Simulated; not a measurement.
# Preparing SnO2 (P4_2/mnm) as a host crystal, part 2 of 2

Aim: the runs on the perfect crystal SnO2 (P4_2/mnm) that a defect calculation needs first.

Plane-wave PAW DFT, PBEsol; relaxation of the host's cell and atoms (the session's first sound run).

So far. Step 3 (Dielectric tensors of the host): The principal values of the electronic dielectric tensor are 4.59, 4.59 and 4.90. The principal values of the static dielectric tensor are 10.42, 13.49 and 13.49.

## Step 4: Defect free supercell relaxed in its symmetry

This step: plane-wave PAW DFT, PBEsol; relaxation of the defect-free supercell in its symmetry.

System of this step: SnO2 (P4_2/mnm). The cell holds 96 atoms: 32 Sn and 64 O. Its edges and angles: a = 11.499 Å, b = 11.499 Å, c = 13.487 Å, α = 54.1°, β = 54.1°, γ = 71.8°.

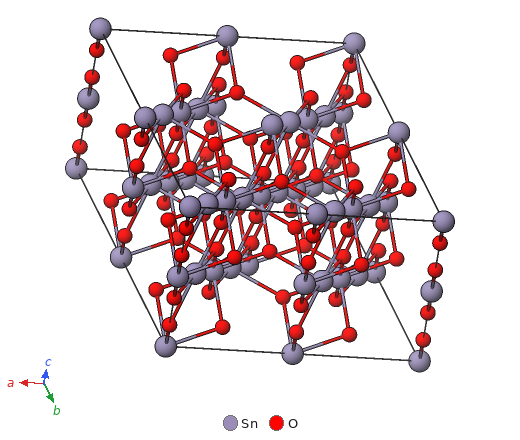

The cell of this step (tin purple, oxygen red). Some periodic images of atoms are drawn too.

pristine.symmetric/input.yaml

```yaml
crystal:
  lattice:
    - [0.0, 9.5368018791, 6.4248564291]
    - [9.5368018791, 0.0, 6.4248564291]
    - [9.5368018791, 9.5368018791, 0.0]
  atoms:
    - { symbol: Sn, position: [0.125, 0.125, 0.125] }
    - { symbol: Sn, position: [0.375, 0.375, 0.375] }
    - { symbol: Sn, position: [0.0, 0.0, 0.0] }
    - { symbol: Sn, position: [0.25, 0.25, 0.25] }
    - { symbol: O, position: [0.0281270843, 0.2218729157, 0.375] }
    - { symbol: O, position: [0.2781270843, 0.4718729157, 0.125] }
    - { symbol: O, position: [0.2218729157, 0.0281270843, 0.375] }
    - { symbol: O, position: [0.4718729157, 0.2781270843, 0.125] }
    - { symbol: O, position: [0.0, 0.0, 0.1531270843] }
    - { symbol: O, position: [0.25, 0.25, 0.4031270843] }
    - { symbol: O, position: [0.0, 0.0, 0.3468729157] }
    - { symbol: O, position: [0.25, 0.25, 0.0968729157] }
    - { symbol: Sn, position: [0.125, 0.125, 0.625] }
    - { symbol: Sn, position: [0.375, 0.375, 0.875] }
    - { symbol: Sn, position: [0.0, 0.0, 0.5] }
    - { symbol: Sn, position: [0.25, 0.25, 0.75] }
    - { symbol: O, position: [0.0281270843, 0.2218729157, 0.875] }
    - { symbol: O, position: [0.2781270843, 0.4718729157, 0.625] }
    - { symbol: O, position: [0.2218729157, 0.0281270843, 0.875] }
    - { symbol: O, position: [0.4718729157, 0.2781270843, 0.625] }
    - { symbol: O, position: [0.0, 0.0, 0.6531270843] }
    - { symbol: O, position: [0.25, 0.25, 0.9031270843] }
    - { symbol: O, position: [0.0, 0.0, 0.8468729157] }
    - { symbol: O, position: [0.25, 0.25, 0.5968729157] }
    - { symbol: Sn, position: [0.125, 0.625, 0.125] }
    - { symbol: Sn, position: [0.375, 0.875, 0.375] }
    - { symbol: Sn, position: [0.0, 0.5, 0.0] }
    - { symbol: Sn, position: [0.25, 0.75, 0.25] }
    - { symbol: O, position: [0.0281270843, 0.7218729157, 0.375] }
    - { symbol: O, position: [0.2781270843, 0.9718729157, 0.125] }
[... 60 atom lines left out ...]
    - { symbol: O, position: [0.7218729157, 0.5281270843, 0.875] }
    - { symbol: O, position: [0.9718729157, 0.7781270843, 0.625] }
    - { symbol: O, position: [0.5, 0.5, 0.6531270843] }
    - { symbol: O, position: [0.75, 0.75, 0.9031270843] }
    - { symbol: O, position: [0.5, 0.5, 0.8468729157] }
    - { symbol: O, position: [0.75, 0.75, 0.5968729157] }
basis:
  ecutwfc: 420
  xc_grid: 2
hamiltonian:
  xc: pbesol
kpoints:
  mp_grid: { grid: [1, 1, 1] }
scf:
  occupations: { method: fermi_dirac, width: 0.01 }
  max_iter: 100
  lower_state_search: "off"
output:
  forces: true
relax:
  f_tol: 0.015
  max_steps: 60
  escape_saddle: false
checkpoint:
  write: "../pristine.symmetric.run"
  compress: false
  write_wavefunctions: false
  write_every: 100000
```

Run with:

```
dft run input.yaml --threads 32 --pin off --max-ram 131891MiB --backend cuda --events-out ev --progress --plain --runs-dir out
```

Numbers of over 12 decimals in the logs are rounded to 6 here.

Output:

```text
[...]
device memory: the entry about to start is reckoned to put 4.0 GiB on a device that reports 182.5 GiB free
GPU FFT provider: cuFFT
GPU libraries: cuBLAS 13.8.1, cuFFT 12.4.0, cuSOLVER 12.3.2
GPU matrix products: emulated (plane waves: as basis.precision tells), large ones in fixed point in workspaces of 1.00 GiB
Crystal: 96 atoms, lattice volume = 1168.689 Å³
Basis set: ecut = 420 eV, 22837 PW (Γ), exchange–correlation on 160×160×192 points (8 copies of the dense FFT grid, shifted against one another)
Bands: 512, of which v1, the nominal top of the filled ones, is band 416 counted from 1 (415 counted from 0)
Symmetry: 256 space group operations
[...]
k-points: 1
[...]
GPU buffer pool allocated for 614400 grid points (all kernels)
GPU transforms: local potential and band sums: pruned to the plane-wave sphere, on 80×80×90
[...]
SCF iter   1: F=—  HF=-226288.516335 eV  |Δ(HF+E_count)|=         —  Δρ=1.51e-2  dr2=2.08e0  Hψ=1860
[...]
SCF iter   6: F=-226287.924586 eV  HF=-226287.924586 eV  |Δ(HF+E_count)|=   3.07e-5  Δρ=9.46e-6  dr2=1.33e-6  Hψ=1721
SCF 1 converged in 6 iterations: F = -226287.924586 eV  dr2 = 1.33e-6
[...]
relax step   1: F+E_penalty+E_count = -226287.92458603 eV  Δ(F+E_penalty+E_count) = +0.000e0 eV  max|allowed force component| = 4.149e-2 eV/Å  Δτ_max = 0.0000 Å  (6 SCF iters, dr2 threshold 5.63e-6 eV, accepted)
[...]
SCF iter   5: F=-226287.929163 eV  HF=-226287.929163 eV  |Δ(HF+E_count)|=   2.58e-8  Δρ=1.79e-6  dr2=4.30e-8  Hψ=1513
SCF 2 converged in 5 iterations: F = -226287.929163 eV  dr2 = 4.30e-8
relax step   2: F+E_penalty+E_count = -226287.92916276 eV  Δ(F+E_penalty+E_count) = -4.577e-3 eV  max|allowed force component| = 1.211e-2 eV/Å  Δτ_max = 0.0019 Å  (5 SCF iters, accepted)
SCF converged after 5 iterations
Free energy (F): -226287.929163 eV
[...]
Internal energy: -226287.929163 eV  (E = F + TS)
E sigma→0 (E₀):  -226287.929163 eV
Fermi energy:    9.562935 eV
[...]
--- Forces (eV/Å), atoms counted from 1 ---
  atom   1  Sn     0.00000000    -0.00000000    -0.00000000
  atom   2  Sn    -0.00000000    -0.00000000    -0.00000000
  atom   3  Sn    -0.00000000     0.00000000    -0.00000000
  atom   4  Sn    -0.00000000    -0.00000000    -0.00000000
  atom   5  O     -0.01211362     0.01211362     0.00000000
  atom   6  O     -0.01211362     0.01211362     0.00000000
  [... 90 more lines of this table ...]
  max |Σ_I F_I| component: 1.14e-16 eV/Å
--- Relaxed structure (2 steps of the walk, 2 accepted, 0 SCFs on fresh bases) ---
  F+E_penalty+E_count = -226287.92916276 eV   max|allowed force component| = 1.211e-2 eV/Å
  atoms:
    - { symbol: Sn, position: [0.125000, 0.125000, 0.125000] }
    - { symbol: Sn, position: [0.375000, 0.375000, 0.375000] }
    - { symbol: Sn, position: [0, 0, 0] }
    - { symbol: Sn, position: [0.250000, 0.250000, 0.250000] }
    - { symbol: O, position: [0.028267, 0.221733, 0.375] }
    - { symbol: O, position: [0.278267, 0.471733, 0.125000] }
  [... 90 more lines of this table ...]
```

It took 2 s on 1 × NVIDIA GB200 with 32 threads of Arm Neoverse V2, shared host; peak memory 1.4 GiB.

Hardly anything moved in the relaxation; the energy changed by under 0.2 meV an atom.

## Step 5: Defect free supercell relaxed from displaced atoms

This step: plane-wave PAW DFT, PBEsol; relaxation of the defect-free supercell from random displacements, a test of the host's stability.

pristine.rattled/input.yaml, as its differences from pristine.symmetric/input.yaml of step 4:

```diff
@@ -58,6 +58,6 @@
   f_tol: 0.015
-  max_steps: 60
-  escape_saddle: false
+  max_steps: 120
+  random_displacement: { amplitude: 0.06, seed: 10037 }
 checkpoint:
-  write: "../pristine.symmetric.run"
+  write: "../pristine.rattled.run"
   compress: false
```

Output:

```text
[...]
GPU FFT provider: cuFFT
GPU libraries: cuBLAS 13.8.1, cuFFT 12.4.0, cuSOLVER 12.3.2
[...]
Crystal: 96 atoms, lattice volume = 1168.689 Å³
Basis set: ecut = 420 eV, 22837 PW (Γ), exchange–correlation on 160×160×192 points (8 copies of the dense FFT grid, shifted against one another)
Bands: 512, of which v1, the nominal top of the filled ones, is band 416 counted from 1 (415 counted from 0)
Symmetry: 1 space group operations
k-points: 1
[...]
GPU buffer pool allocated for 614400 grid points (all kernels)
[...]
SCF iter   1: F=—  HF=-226285.760678 eV  |Δ(HF+E_count)|=         —  Δρ=1.51e-2  dr2=2.07e0  Hψ=1878
[...]
SCF iter   8: F=-226285.175958 eV  HF=-226285.175958 eV  |Δ(HF+E_count)|=   9.42e-7  Δρ=4.24e-6  dr2=2.07e-7  Hψ=1329
SCF 1 converged in 8 iterations: F = -226285.175958 eV  dr2 = 2.07e-7
[...]
relax step   1: F+E_penalty+E_count = -226285.17595789 eV  Δ(F+E_penalty+E_count) = +0.000e0 eV  max|allowed force component| = 2.095e0 eV/Å  Δτ_max = 0.0000 Å  (8 SCF iters, dr2 threshold 5.63e-6 eV, accepted)
[...]
relax step   2: F+E_penalty+E_count = -226287.50195166 eV  Δ(F+E_penalty+E_count) = -2.326e0 eV  max|allowed force component| = 6.542e-1 eV/Å  Δτ_max = 0.0904 Å  (7 SCF iters, dr2 threshold 1.00e-4 eV, accepted)
relax step   3: F+E_penalty+E_count = -226287.92937492 eV  Δ(F+E_penalty+E_count) = -4.274e-1 eV  max|allowed force component| = 9.793e-3 eV/Å  Δτ_max = 0.0566 Å  (7 SCF iters, dr2 threshold 2.67e-5 eV, accepted)
[...]
SCF iter   4: F=-226287.929375 eV  HF=-226287.929375 eV  |Δ(HF+E_count)|=   4.71e-8  Δρ=8.94e-7  dr2=1.22e-8  Hψ=1595
SCF 4 converged in 4 iterations: F = -226287.929375 eV  dr2 = 1.22e-8
relax step   4: F+E_penalty+E_count = -226287.92937523 eV  Δ(F+E_penalty+E_count) = -3.083e-7 eV  max|allowed force component| = 9.675e-3 eV/Å  Δτ_max = 0.0000 Å  (4 SCF iters, accepted)
SCF converged after 4 iterations
Free energy (F): -226287.929375 eV
[...]
Internal energy: -226287.929375 eV  (E = F + TS)
E sigma→0 (E₀):  -226287.929375 eV
Fermi energy:    9.563729 eV
[...]
--- Forces (eV/Å), atoms counted from 1 ---
  atom   1  Sn     0.00215155     0.00090647     0.00336213
  atom   2  Sn     0.00583459     0.00042716     0.00117254
  atom   3  Sn     0.00881958     0.00176039     0.00692334
  atom   4  Sn    -0.00481659     0.00177498     0.00235273
  atom   5  O      0.00004747    -0.00328378    -0.00598486
  atom   6  O     -0.00187751    -0.00155359     0.00050999
  [... 90 more lines of this table ...]
  max |Σ_I F_I| component: 1.07e-4 eV/Å
--- Relaxed structure (4 steps of the walk, 4 accepted, 0 SCFs on fresh bases) ---
  F+E_penalty+E_count = -226287.92937523 eV   max|allowed force component| = 9.675e-3 eV/Å
  atoms:
    - { symbol: Sn, position: [0.124923, 0.124788, 0.125281] }
    - { symbol: Sn, position: [0.374954, 0.374759, 0.375219] }
    - { symbol: Sn, position: [-3.3815962004082894e-5, -0.000304, 0.000275] }
    - { symbol: Sn, position: [0.249911, 0.249883, 0.250233] }
    - { symbol: O, position: [0.028299, 0.221539, 0.375234] }
    - { symbol: O, position: [0.278345, 0.471544, 0.125168] }
  [... 90 more lines of this table ...]
```

Run time: 2.9 s. Hardware: 1 × NVIDIA GB200 with 32 threads; peak memory 1.4 GiB.

Relaxation path:

| step | energy less that of the first step (eV) | largest force component (eV/Å) |
| --- | --- | --- |
| 1 | 0.0000 | 2.0952 |
| 2 | -2.3260 | 0.6542 |
| 3 | -2.7534 | 0.0098 |
| 4 | -2.7534 | 0.0097 |

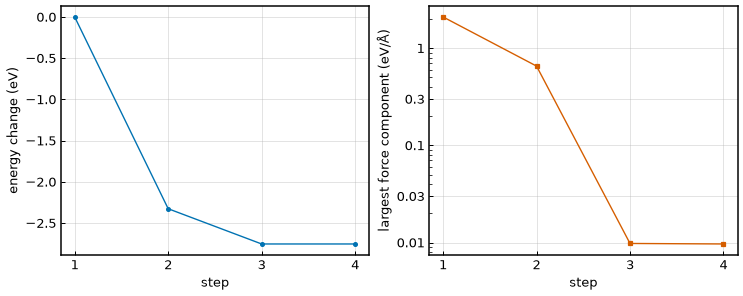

Energy and largest force along the relaxation.

The relaxation ends 29 meV an atom lower than the displaced start, with a largest force component of 0.0097 eV/Å.

## Step 6: Host on a dense mesh

This step: plane-wave PAW DFT, PBEsol; single point of the defect-free host, a test of the k-point sampling.

System of this step: SnO2 (P4_2/mnm). Symmetry: P4_2/mnm, No. 136, tetragonal system. Conventional cell: a = 4.768 Å, b = 4.768 Å, c = 3.212 Å, α = 90.00°, β = 90.00°, γ = 90.00°. Sn has 6 O at 2.07 Å nearest. O has 3 Sn at 2.07 Å nearest. Farther neighbours and most contacts between anions are not listed.

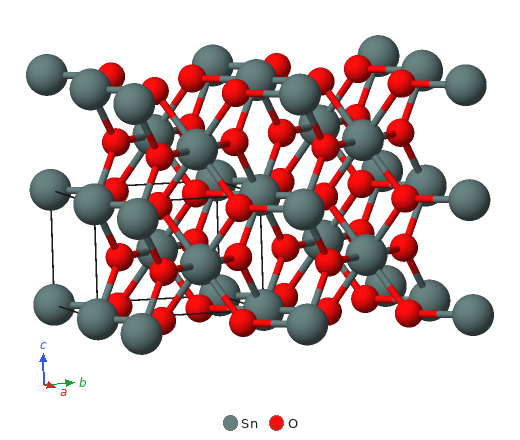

The cell of this step (tin teal, oxygen red). 2×2×2 cells are drawn. Some periodic images of atoms are drawn too.

dense/input.yaml

```yaml
crystal:
  lattice:
    - [4.7684009395, 0.0, 0.0]
    - [0.0, 4.7684009395, 0.0]
    - [0.0, 0.0, 3.2124282145]
  atoms:
    - { symbol: Sn, position: [0.5, 0.5, 0.5] }
    - { symbol: Sn, position: [0.0, 0.0, 0.0] }
    - { symbol: O, position: [0.1937458314, 0.8062541686, 0.5] }
    - { symbol: O, position: [0.8062541686, 0.1937458314, 0.5] }
    - { symbol: O, position: [0.3062541686, 0.3062541686, 0.0] }
    - { symbol: O, position: [0.6937458314, 0.6937458314, 0.0] }
basis:
  ecutwfc: 420
  xc_grid: 2
hamiltonian:
  xc: pbesol
kpoints:
  mp_grid: { grid: [6, 6, 9] }
scf:
  occupations: { method: fermi_dirac, width: 0.01 }
  max_iter: 100
  lower_state_search: "off"
checkpoint:
  write: "../dense.run"
  compress: false
  write_wavefunctions: false
  write_every: 100000
```

Run with:

```
dft run input.yaml --threads 32 --pin off --max-ram 131891MiB --backend cpu --events-out ev --progress --plain --runs-dir out
```

Output:

```text
[...]
Crystal: 6 atoms, lattice volume = 73.043 Å³
Basis set: ecut = 420 eV, 1435 PW (Γ), exchange–correlation on 64×64×48 points (8 copies of the dense FFT grid, shifted against one another)
Bands: 32, of which v1, the nominal top of the filled ones, is band 26 counted from 1 (25 counted from 0)
Symmetry: 16 space group operations
[...]
k-points: 50 of 324
[...]
SCF iter   1: F=—  HF=-14143.110467 eV  |Δ(HF+E_count)|=         —  Δρ=1.61e-2  dr2=1.51e-1  Hψ=7135
[...]
SCF iter   7: F=-14143.067677 eV  HF=-14143.067677 eV  |Δ(HF+E_count)|=   4.91e-8  Δρ=2.07e-6  dr2=3.73e-9  Hψ=3054
SCF 1 converged in 7 iterations: F = -14143.067677 eV  dr2 = 3.73e-9
[...]
SCF converged after 7 iterations
Free energy (F): -14143.067677 eV
[...]
Internal energy: -14143.067677 eV  (E = F + TS)
E sigma→0 (E₀):  -14143.067677 eV
Fermi energy:    9.549666 eV
[...]
```

Run time: 0.38 s. Hardware: 32 threads; peak memory 0.46 GiB.

## Step 7: Defect free supercell at the zone centre

System of this step: SnO2 (P4_2/mnm). The cell holds 96 atoms: 32 Sn and 64 O. Its edges and angles: a = 11.499 Å, b = 11.499 Å, c = 13.487 Å, α = 54.1°, β = 54.1°, γ = 71.8°.

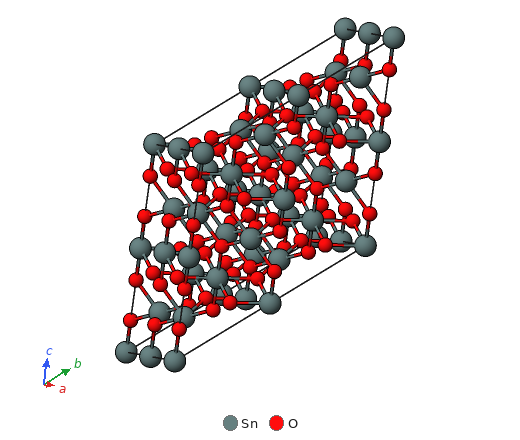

The cell of this step (tin teal, oxygen red). Some periodic images of atoms are drawn too.

pristine.sampling_gamma/input.yaml, as its differences from pristine.rattled/input.yaml of step 5:

```diff
@@ -54,10 +54,4 @@
   lower_state_search: "off"
-output:
-  forces: true
-relax:
-  f_tol: 0.015
-  max_steps: 120
-  random_displacement: { amplitude: 0.06, seed: 10037 }
 checkpoint:
-  write: "../pristine.rattled.run"
+  write: "../pristine.sampling_gamma.run"
   compress: false
```

Run with:

```
dft run input.yaml --threads 32 --pin off --max-ram 131891MiB --backend cuda --events-out ev --progress --plain --runs-dir out
```

Output:

```text
[...]
GPU FFT provider: cuFFT
GPU libraries: cuBLAS 13.8.1, cuFFT 12.4.0, cuSOLVER 12.3.2
[...]
Crystal: 96 atoms, lattice volume = 1168.689 Å³
Basis set: ecut = 420 eV, 22837 PW (Γ), exchange–correlation on 160×160×192 points (8 copies of the dense FFT grid, shifted against one another)
Bands: 512, of which v1, the nominal top of the filled ones, is band 416 counted from 1 (415 counted from 0)
Symmetry: 256 space group operations
[...]
k-points: 1
[...]
GPU buffer pool allocated for 614400 grid points (all kernels)
[...]
SCF iter   1: F=—  HF=-226288.516325 eV  |Δ(HF+E_count)|=         —  Δρ=1.51e-2  dr2=2.08e0  Hψ=1860
[...]
SCF iter   8: F=-226287.924587 eV  HF=-226287.924587 eV  |Δ(HF+E_count)|=   6.59e-8  Δρ=2.95e-7  dr2=9.45e-10  Hψ=1158
SCF 1 converged in 8 iterations: F = -226287.924587 eV  dr2 = 9.45e-10
[...]
SCF converged after 8 iterations
Free energy (F): -226287.924587 eV
[...]
Internal energy: -226287.924587 eV  (E = F + TS)
E sigma→0 (E₀):  -226287.924587 eV
Fermi energy:    9.561023 eV
[...]
```

It took 1.6 s on 1 × NVIDIA GB200 with 32 threads; peak memory 1.4 GiB.

## Step 8: Defect free supercell at the quarter point

The supercell is run at one point off the zone centre, to see how far that sampling misses the dense mesh.

pristine.sampling_quarter/input.yaml, as its differences from pristine.sampling_gamma/input.yaml of step 7:

```diff
@@ -49,3 +49,3 @@
 kpoints:
-  mp_grid: { grid: [1, 1, 1] }
+  mp_grid: { grid: [1, 1, 1], shift: [0.25, 0.25, 0.25] }
 scf:
@@ -55,3 +55,3 @@
 checkpoint:
-  write: "../pristine.sampling_gamma.run"
+  write: "../pristine.sampling_quarter.run"
   compress: false
```

Output:

```text
[...]
GPU FFT provider: cuFFT
GPU libraries: cuBLAS 13.8.1, cuFFT 12.4.0, cuSOLVER 12.3.2
[...]
Crystal: 96 atoms, lattice volume = 1168.689 Å³
Basis set: ecut = 420 eV, 22837 PW (Γ), exchange–correlation on 160×160×192 points (8 copies of the dense FFT grid, shifted against one another)
Bands: 512, of which v1, the nominal top of the filled ones, is band 416 counted from 1 (415 counted from 0)
Symmetry: 64 space group operations
k-points: 1
[...]
GPU buffer pool allocated for 614400 grid points (all kernels)
[...]
SCF iter   1: F=—  HF=-226289.298923 eV  |Δ(HF+E_count)|=         —  Δρ=1.58e-2  dr2=2.31e0  Hψ=1869
[...]
SCF iter   8: F=-226288.641769 eV  HF=-226288.641769 eV  |Δ(HF+E_count)|=   3.11e-7  Δρ=1.29e-6  dr2=2.18e-8  Hψ=1148
SCF 1 converged in 8 iterations: F = -226288.641769 eV  dr2 = 2.18e-8
[...]
SCF converged after 8 iterations
Free energy (F): -226288.641769 eV
[...]
Internal energy: -226288.641769 eV  (E = F + TS)
E sigma→0 (E₀):  -226288.641769 eV
Fermi energy:    9.773909 eV
[...]
```

Run time: 2.2 s. Hardware: 1 × NVIDIA GB200 with 32 threads; peak memory 1.5 GiB.

## Step 9: Results

- primitive cell vectors, lengths: 4.768, 4.768, 3.212 Å
- electronic dielectric constant: principal values (4.59, 4.59, 4.90)
- static dielectric constant: principal values (10.42, 13.49, 13.49)
- gap on the k-mesh of the response run (PBEsol): 0.92 eV
- supercell relaxed in its symmetry less the displaced and relaxed one: 0.000 eV
- energy an atom at the zone centre alone less that on the dense mesh: 0.012 eV
- energy an atom at one point at (¼, ¼, ¼) less that on the dense mesh: 0.005 eV

In words: Step 5: The energy fell by 2.753 eV from the randomly displaced start; the atoms end within 0.005 Å of the sites as typed, once the mean shift is taken out. The displaced cell ends within 0.01 eV of the symmetric one relaxed in its symmetry, so no lower structure shows in this supercell. The k-mesh can miss the band edges, so this gap is an upper bound at this level. All at zero temperature.

[Logs are printed without paths, hosts, clocks, repeated set-up lines and the standing remarks that a program may print on its own settings, such as how far it seeks lower states.]

[Hosts, paths, dates, database ids (printed as entryN), source tags and the programs' standing remarks are cut or masked in the printed files.]

[Runs of the host that timed out are not shown.]

[For some hosts the program warned that the k-mesh of the response run may be too coarse for force constants and the static dielectric constant; such warnings are not always shown.]

[The program warned that the k-mesh of a response run behind this text may be too coarse: force constants, and the static dielectric constant and all else formed from them, are not shown converged.]
